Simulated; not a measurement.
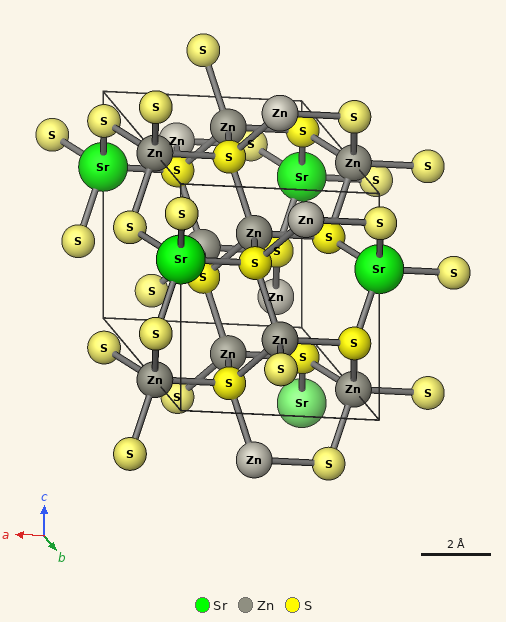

The structure as given in the input (ball-and-stick view of the cell of the calculation, seen at an oblique angle; neighbours outside the cell are drawn fainter). An atom can appear more than once, as a periodic image.

**Run report: SrZn$_{4}$S$_{6}$, geometry relaxation (part 1 of 2)**

The run: geometry relaxation of SrZn$_{4}$S$_{6}$ (defect cell, 11 atoms in the cell). Method and program: DFT PBE, scalar-relativistic, plane waves, PAW, no spin polarisation.

The structure derives from a Materials Project entry. It belongs to a series of runs on one base structure; here: Sr after trading places with the vacancy, charge +0, atoms relaxed.

Input file:
```yaml
crystal:
  lattice:
    - [0.0, 0.0, -6.3046430491]
    - [-1.0e-10, -6.6581192404, 0.0]
    - [-5.7661004035, 3.3290596202, 0.0]
  atoms:
    - { symbol: Sr, position: [0.9997333263, 0.0, 0.6666666667] }
    - { symbol: Zn, position: [0.9997333263, 0.6666666667, 0.0] }
    - { symbol: Zn, position: [0.4997333263, 0.3333333333, 0.0] }
    - { symbol: Zn, position: [0.4997333263, 0.0, 0.3333333333] }
    - { symbol: Zn, position: [0.4997333263, 0.6666666667, 0.6666666667] }
    - { symbol: S, position: [0.6252666737, 0.3333333333, 0.3333333333] }
    - { symbol: S, position: [0.6252666737, 0.0, 0.6666666667] }
    - { symbol: S, position: [0.6252666737, 0.6666666667, 0.0] }
    - { symbol: S, position: [0.1252666737, 0.3333333333, 0.0] }
    - { symbol: S, position: [0.1252666737, 0.0, 0.3333333333] }
    - { symbol: S, position: [0.1252666737, 0.6666666667, 0.6666666667] }
basis:
  ecutwfc: 420
  xc_grid: 2
kpoints:
  mp_grid: { grid: [2, 2, 2], shift: [0.0, 0.0, 0.0] }
hamiltonian:
  xc: pbe
scf:
  occupations: { method: gaussian, width: 0.02 }
output:
  forces: true
  stress: false
  eigenvalues: true
  write_density: true
  write_potential: true
  elf: true
  volumetric_format: npy
relax:
  adjacent_minimum: "off"
  f_tol: 0.02
  max_steps: 60
```

Launched with:
```bash
dft run input.yaml --threads 4 --pin off --max-ram 10240MiB --backend cpu --events-out ev --progress --plain --runs-dir out
```

What the program printed:
```
Engine: dft, aarch64-unknown-linux-gnu
Pseudopotentials: kind: paw
Pseudopotential: Sr, paw, valence charge 10, recommended cutoff 420 eV (normal), Sr.paw
Pseudopotential: Zn, paw, valence charge 12, recommended cutoff 420 eV (normal), Zn.paw
Pseudopotential: S, paw, valence charge 6, recommended cutoff 420 eV (normal), S.paw
Functional definition: PBE
  parameter kappa = 0.804
  parameter beta = 0.06672455060314922
  exchange = pbe_x(kappa = kappa, mu = beta*pi^2/3)
  correlation = pbe_c(beta = beta)
Crystal: 11 atoms, lattice volume = 242.044 Å³
Basis set: ecut = 420 eV, 4737 PW (Γ), exchange–correlation on 90×90×90 points (8 copies of the dense FFT grid, shifted against one another)
Bands: 58, of which v1, the nominal top of the filled ones, is band 47 counted from 1 (46 counted from 0)
Symmetry: 3 space group operations
Space group: P3 (ITA 143), of the structure as read, at distance tolerance 6.2e-5 Å
k-points: 4 of 8
Non-local potential: Sr, projectors of the file, l = 0: 3, l = 1: 2, l = 2: 2
Non-local potential: Zn, projectors of the file, l = 0: 2, l = 1: 2, l = 2: 3, l = 3: 1
Non-local potential: S, projectors of the file, l = 0: 2, l = 1: 2, l = 2: 2
PAW form: soft (Blöchl's): semilocal exchange-correlation on the pseudo side does not see the compensation charge
PAW one-centre angular grid: Sr, 110 points (default); XC on 64 Gauss nodes
PAW one-centre angular grid: Zn, 590 points (default); XC on 64 Gauss nodes
PAW one-centre angular grid: S, 110 points (default); XC on 64 Gauss nodes
Initial density: superposition of atomic densities (neutral atoms: chi_scale 0, normalization atom), corrected by the library's trained network
Initial wavefunctions: pseudopotential atomic-orbital guess
Functional: x = pbe(κ = 0.804, μ = 0.2195149727645171), c = pbe(β = 0.06672455060314922)
SCF iter   1: F=—  HF=-22236.294466 eV  |F-HF|=—  |Δ(HF+E_count)|=         —  Δρ=4.48e-3  dr2=1.10e-1  ethr=1.77e-3  ⟨swp⟩=9.0  Hψ=1226  notcnv=0  defer=4
preconditioner: auto → LDOS  [metal: Δε(μ)=0.000 eV  Ē_g=10.509 eV  σ=0.020 eV  W_gap=0.00  n_scr=58 (ndim 8)  ℏωp=22.9 eV  f_vac=0.038  D(μ)=28.28/eV (n_scr^D=404)  β→1.0]
SCF iter   2: F=—  HF=-22236.281564 eV  |F-HF|=—  |Δ(HF+E_count)|=   1.29e-2  Δρ=2.95e-3  dr2=1.87e-2  ethr=1.17e-4  ⟨swp⟩=3.0  Hψ=491  notcnv=0  defer=22
SCF iter   3: F=—  HF=-22236.278426 eV  |F-HF|=—  |Δ(HF+E_count)|=   3.14e-3  Δρ=1.33e-3  dr2=1.20e-2  ethr=1.99e-5  ⟨swp⟩=3.0  Hψ=432  notcnv=0  defer=22
SCF iter   4: F=—  HF=-22236.277695 eV  |F-HF|=—  |Δ(HF+E_count)|=   7.31e-4  Δρ=1.00e-3  dr2=5.72e-3  ethr=1.28e-5  ⟨swp⟩=1.0  Hψ=210  notcnv=0  defer=22
SCF iter   5: F=—  HF=-22236.276837 eV  |F-HF|=—  |Δ(HF+E_count)|=   8.57e-4  Δρ=6.42e-4  dr2=1.64e-3  ethr=6.09e-6  ⟨swp⟩=2.5  Hψ=344  notcnv=0  defer=22
SCF iter   6: F=—  HF=-22236.276723 eV  |F-HF|=—  |Δ(HF+E_count)|=   1.15e-4  Δρ=5.63e-4  dr2=1.29e-3  ethr=1.74e-6  ⟨swp⟩=2.2  Hψ=282  notcnv=0  defer=22
SCF iter   7: F=—  HF=-22236.276610 eV  |F-HF|=—  |Δ(HF+E_count)|=   1.13e-4  Δρ=4.79e-4  dr2=8.39e-4  ethr=1.37e-6  ⟨swp⟩=1.5  Hψ=214  notcnv=0  defer=22
SCF iter   8: F=—  HF=-22236.276444 eV  |F-HF|=—  |Δ(HF+E_count)|=   1.66e-4  Δρ=2.99e-4  dr2=3.44e-4  ethr=8.93e-7  ⟨swp⟩=2.0  Hψ=371  notcnv=0  defer=22
SCF iter   9: F=—  HF=-22236.276385 eV  |F-HF|=—  |Δ(HF+E_count)|=   5.88e-5  Δρ=2.08e-4  dr2=1.65e-4  ethr=3.66e-7  ⟨swp⟩=2.0  Hψ=391  notcnv=0  defer=22
SCF iter  10: F=—  HF=-22236.276360 eV  |F-HF|=—  |Δ(HF+E_count)|=   2.44e-5  Δρ=1.19e-4  dr2=6.21e-5  ethr=1.75e-7  ⟨swp⟩=2.5  Hψ=348  notcnv=0  defer=22
SCF iter  11: F=—  HF=-22236.276351 eV  |F-HF|=—  |Δ(HF+E_count)|=   9.19e-6  Δρ=6.36e-5  dr2=2.22e-5  ethr=6.61e-8  ⟨swp⟩=2.8  Hψ=391  notcnv=0  defer=22
SCF iter  12: F=—  HF=-22236.276352 eV  |F-HF|=—  |Δ(HF+E_count)|=   3.76e-7  Δρ=6.14e-5  dr2=1.74e-5  ethr=1.06e-8  ⟨swp⟩=17.2  Hψ=2511  notcnv=0
SCF iter  13: F=—  HF=-22236.276351 eV  |F-HF|=—  |Δ(HF+E_count)|=   1.06e-6  Δρ=4.80e-5  dr2=1.32e-5  ethr=1.85e-8  ⟨swp⟩=2.8  Hψ=311  notcnv=0
SCF iter  14: F=-22236.276342 eV  HF=-22236.276349 eV  |F-HF|=7.65e-6  |Δ(HF+E_count)|=   1.17e-6  Δρ=3.81e-5  dr2=8.80e-6  ethr=1.06e-8  ⟨swp⟩=9.8  Hψ=1876  notcnv=0
SCF 1 converged in 14 iterations: F = -22236.276342 eV  dr2 = 8.80e-6
  greatest PAW one-centre occupation: 0.989 electrons in one spin orbital (limit 2), on the Sr atom at site 0 (counted from 0), in its partial waves of l = 0
relax step   1: F+E_penalty+E_count = -22236.27634170 eV  Δ(F+E_penalty+E_count) = +0.000e0 eV  max|allowed force component| = 4.848e0 eV/Å  Δτ_max = 0.0000 Å  (14 SCF iters, dr2 threshold 1.00e-5 eV, accepted)
Initial density: handed on by an earlier stage of this run
Initial wavefunctions: those handed on with the density
iter 1 solved again at ethr=2.45e-4 eV; its pass at ethr=3.10e-3 eV (dr2=2.30e-1 eV) is discarded
SCF iter   1: F=—  HF=-22239.041225 eV  |F-HF|=—  |Δ(HF+E_count)|=         —  Δρ=7.59e-3  dr2=2.28e-1  ethr=2.45e-4  ⟨swp⟩=1.5  Hψ=875  notcnv=0  defer=22
preconditioner: auto → LDOS  [insulator: Δε(μ)=0.099 eV  Ē_g=10.615 eV  σ=0.020 eV  W_gap=0.73  n_scr=58 (ndim 8)  ℏωp=22.9 eV  f_vac=0.034  D(μ)=24.25/eV (n_scr^D=314)  ε∞_Penn≈5.7  β→1.0]
SCF iter   2: F=—  HF=-22239.002682 eV  |F-HF|=—  |Δ(HF+E_count)|=   3.85e-2  Δρ=4.97e-3  dr2=7.93e-2  ethr=2.43e-4  ⟨swp⟩=3.0  Hψ=418  notcnv=0  defer=22
SCF iter   3: F=—  HF=-22238.986014 eV  |F-HF|=—  |Δ(HF+E_count)|=   1.67e-2  Δρ=2.71e-3  dr2=3.42e-2  ethr=8.43e-5  ⟨swp⟩=3.0  Hψ=453  notcnv=0  defer=22
SCF iter   4: F=—  HF=-22238.981434 eV  |F-HF|=—  |Δ(HF+E_count)|=   4.58e-3  Δρ=1.62e-3  dr2=1.42e-2  ethr=3.64e-5  ⟨swp⟩=3.0  Hψ=398  notcnv=0  defer=22
SCF iter   5: F=—  HF=-22238.977893 eV  |F-HF|=—  |Δ(HF+E_count)|=   3.54e-3  Δρ=9.29e-4  dr2=3.29e-3  ethr=1.51e-5  ⟨swp⟩=3.0  Hψ=420  notcnv=0  defer=22
SCF iter   6: F=—  HF=-22238.977274 eV  |F-HF|=—  |Δ(HF+E_count)|=   6.19e-4  Δρ=3.78e-4  dr2=9.29e-4  ethr=3.50e-6  ⟨swp⟩=2.0  Hψ=422  notcnv=0  defer=22
SCF iter   7: F=—  HF=-22238.977245 eV  |F-HF|=—  |Δ(HF+E_count)|=   2.98e-5  Δρ=2.49e-4  dr2=3.65e-4  ethr=9.89e-7  ⟨swp⟩=1.0  Hψ=225  notcnv=0  defer=22
SCF iter   8: F=-22238.977153 eV  HF=-22238.977183 eV  |F-HF|=2.98e-5  |Δ(HF+E_count)|=   6.18e-5  Δρ=8.78e-5  dr2=4.22e-5  ethr=1.06e-7  ⟨swp⟩=18.0  Hψ=2493  notcnv=0
SCF 2 converged in 8 iterations: F = -22238.977153 eV  dr2 = 4.22e-5
  greatest PAW one-centre occupation: 0.988 electrons in one spin orbital (limit 2), on the Sr atom at site 0 (counted from 0), in its partial waves of l = 0
relax step   2: F+E_penalty+E_count = -22238.97715295 eV  Δ(F+E_penalty+E_count) = -2.701e0 eV  max|allowed force component| = 2.417e0 eV/Å  Δτ_max = 0.1949 Å  (8 SCF iters, dr2 threshold 1.00e-4 eV, accepted)
SCF iter   1: F=—  HF=-22240.304414 eV  |F-HF|=—  |Δ(HF+E_count)|=         —  Δρ=7.35e-3  dr2=2.59e-1  ethr=2.25e-3  ⟨swp⟩=5.0  Hψ=620  notcnv=0  defer=22
preconditioner: auto → LDOS  [insulator: Δε(μ)=0.066 eV  Ē_g=10.646 eV  σ=0.020 eV  W_gap=0.67  n_scr=58 (ndim 8)  ℏωp=22.9 eV  f_vac=0.032  D(μ)=19.28/eV (n_scr^D=216)  ε∞_Penn≈5.6  β→1.0]
SCF iter   2: F=—  HF=-22240.262837 eV  |F-HF|=—  |Δ(HF+E_count)|=   4.16e-2  Δρ=4.31e-3  dr2=7.00e-2  ethr=2.76e-4  ⟨swp⟩=3.5  Hψ=496  notcnv=0  defer=20
SCF iter   3: F=—  HF=-22240.251440 eV  |F-HF|=—  |Δ(HF+E_count)|=   1.14e-2  Δρ=2.32e-3  dr2=2.68e-2  ethr=7.45e-5  ⟨swp⟩=3.0  Hψ=445  notcnv=0  defer=20
SCF iter   4: F=—  HF=-22240.246727 eV  |F-HF|=—  |Δ(HF+E_count)|=   4.71e-3  Δρ=1.47e-3  dr2=9.90e-3  ethr=2.85e-5  ⟨swp⟩=3.0  Hψ=403  notcnv=0  defer=20
SCF iter   5: F=—  HF=-22240.245265 eV  |F-HF|=—  |Δ(HF+E_count)|=   1.46e-3  Δρ=1.14e-3  dr2=3.75e-3  ethr=1.05e-5  ⟨swp⟩=3.0  Hψ=437  notcnv=0  defer=20
SCF iter   6: F=—  HF=-22240.244091 eV  |F-HF|=—  |Δ(HF+E_count)|=   1.17e-3  Δρ=3.41e-4  dr2=5.95e-4  ethr=3.99e-6  ⟨swp⟩=2.8  Hψ=432  notcnv=0  defer=20
SCF iter   7: F=—  HF=-22240.244043 eV  |F-HF|=—  |Δ(HF+E_count)|=   4.82e-5  Δρ=1.65e-4  dr2=1.05e-4  ethr=6.33e-7  ⟨swp⟩=2.0  Hψ=404  notcnv=0  defer=20
SCF iter   8: F=-22240.244014 eV  HF=-22240.244033 eV  |F-HF|=1.89e-5  |Δ(HF+E_count)|=   1.02e-5  Δρ=7.69e-5  dr2=2.07e-5  ethr=1.06e-7  ⟨swp⟩=19.0  Hψ=2505  notcnv=0
SCF 3 converged in 8 iterations: F = -22240.244014 eV  dr2 = 2.07e-5
  greatest PAW one-centre occupation: 0.987 electrons in one spin orbital (limit 2), on the Sr atom at site 0 (counted from 0), in its partial waves of l = 0
relax step   3: F+E_penalty+E_count = -22240.24401403 eV  Δ(F+E_penalty+E_count) = -1.267e0 eV  max|allowed force component| = 1.173e0 eV/Å  Δτ_max = 0.1964 Å  (8 SCF iters, dr2 threshold 1.00e-4 eV, accepted)
SCF iter   1: F=—  HF=-22240.884989 eV  |F-HF|=—  |Δ(HF+E_count)|=         —  Δρ=7.66e-3  dr2=2.53e-1  ethr=2.83e-3  ⟨swp⟩=5.0  Hψ=605  notcnv=0  defer=18
preconditioner: auto → LDOS  [insulator: Δε(μ)=0.051 eV  Ē_g=10.690 eV  σ=0.020 eV  W_gap=0.58  n_scr=58 (ndim 8)  ℏωp=22.9 eV  f_vac=0.029  D(μ)=34.12/eV (n_scr^D=526)  ε∞_Penn≈5.6  β→1.0]
SCF iter   2: F=—  HF=-22240.843792 eV  |F-HF|=—  |Δ(HF+E_count)|=   4.12e-2  Δρ=4.22e-3  dr2=7.41e-2  ethr=2.69e-4  ⟨swp⟩=3.2  Hψ=503  notcnv=0  defer=17
SCF iter   3: F=—  HF=-22240.834036 eV  |F-HF|=—  |Δ(HF+E_count)|=   9.76e-3  Δρ=2.35e-3  dr2=3.52e-2  ethr=7.88e-5  ⟨swp⟩=3.0  Hψ=449  notcnv=0  defer=17
SCF iter   4: F=—  HF=-22240.831078 eV  |F-HF|=—  |Δ(HF+E_count)|=   2.96e-3  Δρ=2.02e-3  dr2=1.78e-2  ethr=3.74e-5  ⟨swp⟩=3.5  Hψ=419  notcnv=0  defer=17
SCF iter   5: F=—  HF=-22240.828895 eV  |F-HF|=—  |Δ(HF+E_count)|=   2.18e-3  Δρ=1.44e-3  dr2=7.14e-3  ethr=1.90e-5  ⟨swp⟩=3.0  Hψ=399  notcnv=0  defer=17
SCF iter   6: F=—  HF=-22240.827248 eV  |F-HF|=—  |Δ(HF+E_count)|=   1.65e-3  Δρ=6.88e-4  dr2=2.29e-3  ethr=7.59e-6  ⟨swp⟩=3.0  Hψ=447  notcnv=0  defer=17
SCF iter   7: F=—  HF=-22240.827127 eV  |F-HF|=—  |Δ(HF+E_count)|=   1.21e-4  Δρ=5.81e-4  dr2=1.17e-3  ethr=2.44e-6  ⟨swp⟩=3.8  Hψ=426  notcnv=0  defer=15
SCF iter   8: F=—  HF=-22240.826963 eV  |F-HF|=—  |Δ(HF+E_count)|=   1.64e-4  Δρ=3.51e-4  dr2=5.03e-4  ethr=1.25e-6  ⟨swp⟩=2.2  Hψ=359  notcnv=0  defer=15
SCF iter   9: F=—  HF=-22240.826908 eV  |F-HF|=—  |Δ(HF+E_count)|=   5.54e-5  Δρ=2.47e-4  dr2=1.99e-4  ethr=5.35e-7  ⟨swp⟩=2.0  Hψ=398  notcnv=0  defer=15
SCF iter  10: F=-22240.826835 eV  HF=-22240.826875 eV  |F-HF|=3.94e-5  |Δ(HF+E_count)|=   3.34e-5  Δρ=8.69e-5  dr2=4.84e-5  ethr=1.06e-7  ⟨swp⟩=19.5  Hψ=2515  notcnv=0
SCF 4 converged in 10 iterations: F = -22240.826835 eV  dr2 = 4.84e-5
relax step   4: F+E_penalty+E_count = -22240.82683521 eV  Δ(F+E_penalty+E_count) = -5.828e-1 eV  max|allowed force component| = 4.113e-1 eV/Å  Δτ_max = 0.1951 Å  (10 SCF iters, dr2 threshold 1.00e-4 eV, accepted)
SCF iter   1: F=—  HF=-22240.995402 eV  |F-HF|=—  |Δ(HF+E_count)|=         —  Δρ=9.91e-3  dr2=2.84e-1  ethr=2.49e-3  ⟨swp⟩=5.2  Hψ=722  notcnv=0  defer=1
preconditioner: auto → LDOS  [insulator: Δε(μ)=0.052 eV  Ē_g=10.571 eV  σ=0.020 eV  W_gap=0.68  n_scr=58 (ndim 8)  ℏωp=22.9 eV  f_vac=0.026  D(μ)=20.80/eV (n_scr^D=252)  ε∞_Penn≈5.7  β→1.0]
SCF iter   2: F=—  HF=-22240.970644 eV  |F-HF|=—  |Δ(HF+E_count)|=   2.48e-2  Δρ=3.68e-3  dr2=3.86e-2  ethr=3.02e-4  ⟨swp⟩=3.0  Hψ=484  notcnv=0  defer=12
SCF iter   3: F=—  HF=-22240.962594 eV  |F-HF|=—  |Δ(HF+E_count)|=   8.05e-3  Δρ=1.62e-3  dr2=8.38e-3  ethr=4.11e-5  ⟨swp⟩=3.0  Hψ=467  notcnv=0  defer=12
SCF iter   4: F=—  HF=-22240.960381 eV  |F-HF|=—  |Δ(HF+E_count)|=   2.21e-3  Δρ=5.44e-4  dr2=7.44e-4  ethr=8.92e-6  ⟨swp⟩=2.2  Hψ=441  notcnv=0  defer=12
SCF iter   5: F=—  HF=-22240.960318 eV  |F-HF|=—  |Δ(HF+E_count)|=   6.33e-5  Δρ=2.71e-4  dr2=1.75e-4  ethr=7.91e-7  ⟨swp⟩=2.0  Hψ=366  notcnv=0  defer=12
SCF iter   6: F=—  HF=-22240.960300 eV  |F-HF|=—  |Δ(HF+E_count)|=   1.83e-5  Δρ=9.55e-5  dr2=3.32e-5  ethr=1.86e-7  ⟨swp⟩=2.0  Hψ=401  notcnv=0  defer=12
SCF iter   7: F=-22240.960299 eV  HF=-22240.960299 eV  |F-HF|=3.43e-7  |Δ(HF+E_count)|=   5.85e-7  Δρ=2.60e-5  dr2=2.14e-6  ethr=2.21e-8  ⟨swp⟩=18.2  Hψ=2583  notcnv=0
SCF 5 converged in 7 iterations: F = -22240.960299 eV  dr2 = 2.14e-6
relax step   5: F+E_penalty+E_count = -22240.96029887 eV  Δ(F+E_penalty+E_count) = -1.335e-1 eV  max|allowed force component| = 2.618e-1 eV/Å  Δτ_max = 0.1468 Å  (7 SCF iters, dr2 threshold 2.08e-5 eV, accepted)
SCF iter   1: F=—  HF=-22240.998340 eV  |F-HF|=—  |Δ(HF+E_count)|=         —  Δρ=3.34e-3  dr2=2.04e-2  ethr=4.22e-4  ⟨swp⟩=4.0  Hψ=609  notcnv=0  defer=12
preconditioner: auto → LDOS  [insulator: Δε(μ)=0.066 eV  Ē_g=10.491 eV  σ=0.020 eV  W_gap=0.98  n_scr=58 (ndim 8)  ℏωp=22.9 eV  f_vac=0.026  D(μ)=2.52/eV (n_scr^D=8)  ε∞_Penn≈5.8  β→1.0]
SCF iter   2: F=—  HF=-22240.998137 eV  |F-HF|=—  |Δ(HF+E_count)|=   2.03e-4  Δρ=1.60e-3  dr2=1.48e-2  ethr=2.17e-5  ⟨swp⟩=3.5  Hψ=515  notcnv=0  defer=12
SCF iter   3: F=—  HF=-22240.993806 eV  |F-HF|=—  |Δ(HF+E_count)|=   4.33e-3  Δρ=4.48e-4  dr2=1.21e-3  ethr=1.57e-5  ⟨swp⟩=3.0  Hψ=462  notcnv=0  defer=12
SCF iter   4: F=—  HF=-22240.993501 eV  |F-HF|=—  |Δ(HF+E_count)|=   3.05e-4  Δρ=1.12e-4  dr2=4.14e-5  ethr=1.29e-6  ⟨swp⟩=2.0  Hψ=401  notcnv=0  defer=12
SCF iter   5: F=-22240.993495 eV  HF=-22240.993497 eV  |F-HF|=1.44e-6  |Δ(HF+E_count)|=   4.68e-6  Δρ=4.40e-5  dr2=3.37e-6  ethr=8.97e-9  ⟨swp⟩=19.0  Hψ=2584  notcnv=0
SCF 6 converged in 5 iterations: F = -22240.993495 eV  dr2 = 3.37e-6
relax step   6: F+E_penalty+E_count = -22240.99349511 eV  Δ(F+E_penalty+E_count) = -3.320e-2 eV  max|allowed force component| = 5.649e-2 eV/Å  Δτ_max = 0.0501 Å  (5 SCF iters, dr2 threshold 8.43e-6 eV, accepted)
SCF iter   1: F=—  HF=-22240.995480 eV  |F-HF|=—  |Δ(HF+E_count)|=         —  Δρ=8.44e-4  dr2=1.69e-3  ethr=1.56e-5  ⟨swp⟩=5.0  Hψ=602  notcnv=0  defer=12
preconditioner: auto → LDOS  [insulator: Δε(μ)=0.068 eV  Ē_g=10.472 eV  σ=0.020 eV  W_gap=0.98  n_scr=58 (ndim 8)  ℏωp=22.9 eV  f_vac=0.026  D(μ)=1.84/eV (n_scr^D=8)  ε∞_Penn≈5.8  β→1.0]
SCF iter   2: F=—  HF=-22240.995796 eV  |F-HF|=—  |Δ(HF+E_count)|=   3.16e-4  Δρ=5.72e-4  dr2=2.40e-3  ethr=1.80e-6  ⟨swp⟩=2.5  Hψ=488  notcnv=0  defer=12
SCF iter   3: F=—  HF=-22240.995121 eV  |F-HF|=—  |Δ(HF+E_count)|=   6.76e-4  Δρ=1.22e-4  dr2=4.96e-5  ethr=1.80e-6  ⟨swp⟩=2.0  Hψ=402  notcnv=0  defer=12
SCF iter   4: F=—  HF=-22240.995074 eV  |F-HF|=—  |Δ(HF+E_count)|=   4.66e-5  Δρ=5.22e-5  dr2=4.50e-6  ethr=5.27e-8  ⟨swp⟩=2.0  Hψ=390  notcnv=0  defer=12
SCF iter   5: F=—  HF=-22240.995072 eV  |F-HF|=—  |Δ(HF+E_count)|=   1.59e-6  Δρ=1.29e-5  dr2=2.75e-7  ethr=4.79e-9  ⟨swp⟩=2.0  Hψ=400  notcnv=0  defer=12
SCF iter   6: F=-22240.995072 eV  HF=-22240.995072 eV  |F-HF|=7.29e-9  |Δ(HF+E_count)|=   4.22e-8  Δρ=3.99e-6  dr2=3.19e-8  ethr=1.06e-10  ⟨swp⟩=16.5  Hψ=1983  notcnv=0
SCF 7 converged in 6 iterations: F = -22240.995072 eV  dr2 = 3.19e-8
relax step   7: F+E_penalty+E_count = -22240.99507241 eV  Δ(F+E_penalty+E_count) = -1.577e-3 eV  max|allowed force component| = 1.265e-2 eV/Å  Δτ_max = 0.0183 Å  (6 SCF iters, accepted)
```

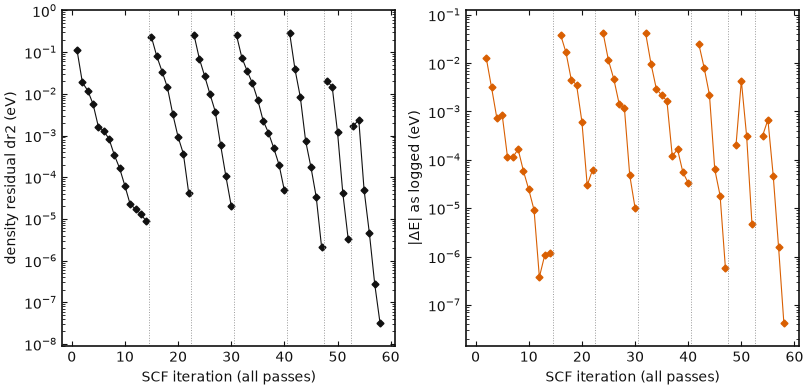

Convergence of the self-consistent field: density residual dr2 and size of the energy change against the SCF iteration. The dotted lines part the SCF passes of the relaxation: geometry steps, rejected trials and re-solves on a re-selected basis. The 7 passes take 5 to 14 iterations each, 58 in all.

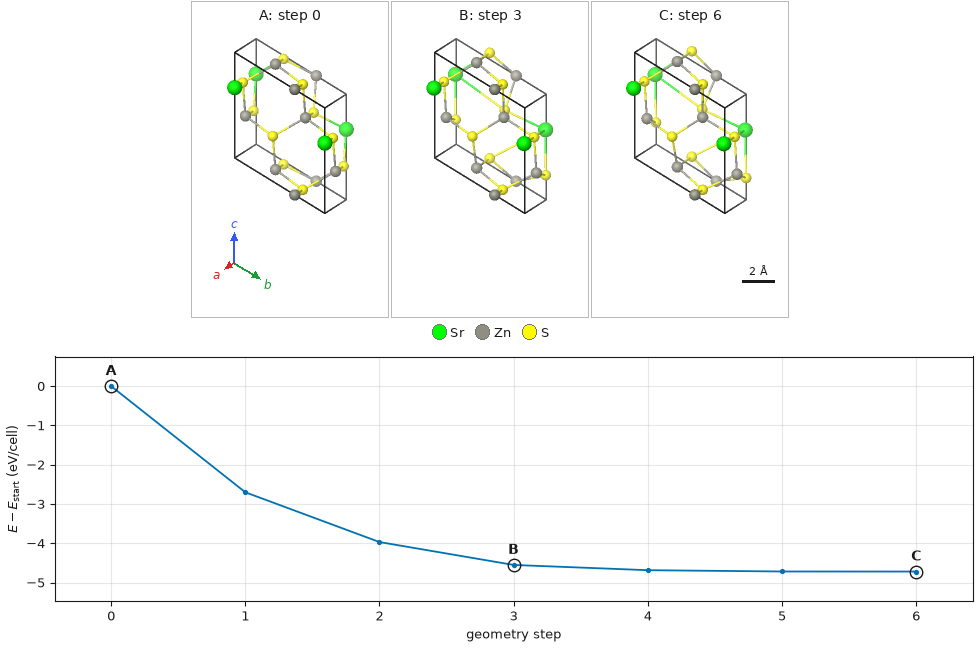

Frames of the relaxation (ball-and-stick view of the cell of the calculation, seen slightly off an axis) above the curves, on which the letters mark them (the first geometry is step 0 here and step 1 in the log).

Run time: a run of the PBE relaxation behind this (11 atoms in its input) took 10 s (wall time) on 4 threads of AMD EPYC 7B13 (Zen 3), with a peak memory of 0.7 GiB. The host was shared, so the time is rough. The program was a development build.
